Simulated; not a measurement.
# Charge states of K_i in K₄BeP₂

A K interstitial, placed in a void with 4 neighbours (K_i) in K₄BeP₂ (R3̄m), in a supercell of 56 atoms, by LDA, at geometries from PBEsol. Formation energies are given with chemical potentials of the pure elements. For K this is the K-rich limit, where the defect costs the least; other conditions shift all charge states alike. Each straight piece belongs to one charge state, whose charge is the slope; dots mark the transition levels.

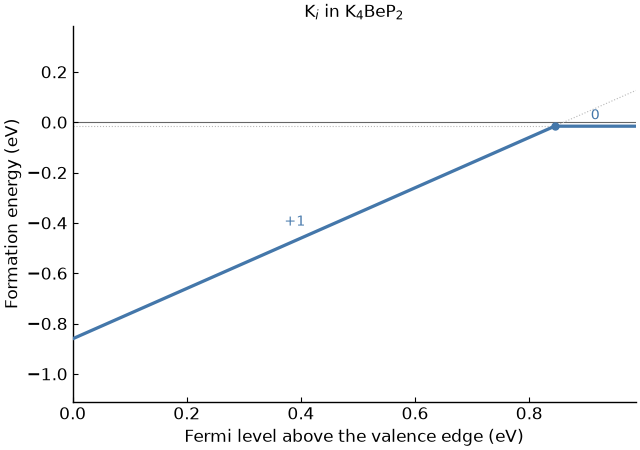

As the Fermi level rises through the gap, the lowest state goes +1 → 0. The transition level is ε(+1/0) = 0.84 eV above the valence edge. ε(+1/0) lies so close to a band edge that a cell of 56 atoms can't tell it from a shallow level. The formation energy is negative throughout the gap, which means that the host isn't stable against this defect under these conditions.

Charge states from +1 to −1 were run. In charge state −1 carriers would sit in a band of the host, so it is left out. Only this site was run; in some charge states another one may be lower. The corrections for finite cell size reach 0.27 eV. LDA gives a gap of 0.99 eV, probably less than the measured one, and it can misplace deep levels by several tenths of an eV. The host's structure is taken as given; whether K₄BeP₂ has it at room conditions isn't tested.

Unless a measurement is named, the values are calculated.

Measured cost of this study's runs, whether or not they are used above, all on 4 threads of Arm Neoverse V2, shared host:

| run | level | formula | atoms | charge | k-mesh | cutoff | wall time |
| --- | --- | --- | --- | --- | --- | --- | --- |
| SCF | LDA | K33Be8P16 | 57 | -1 | 1×1×1 | 420 eV | 13 s |
| SCF | LDA, spin-polarised | K33Be8P16 | 57 | 0 | 1×1×1 | 420 eV | 31 s |
| SCF | LDA | K33Be8P16 | 57 | +1 | 1×1×1 | 420 eV | 12 s |
| SCF | LDA | K4BeP2 | 56 | 0 | 1×1×1 | 420 eV | 19 s |
| place-levels (post-processing) | LDA | K33Be8P16 | 57 | 0 | – | – | 7.9 s |

Each time is that of one step. Some steps read the files of earlier runs, which need not all be listed here.
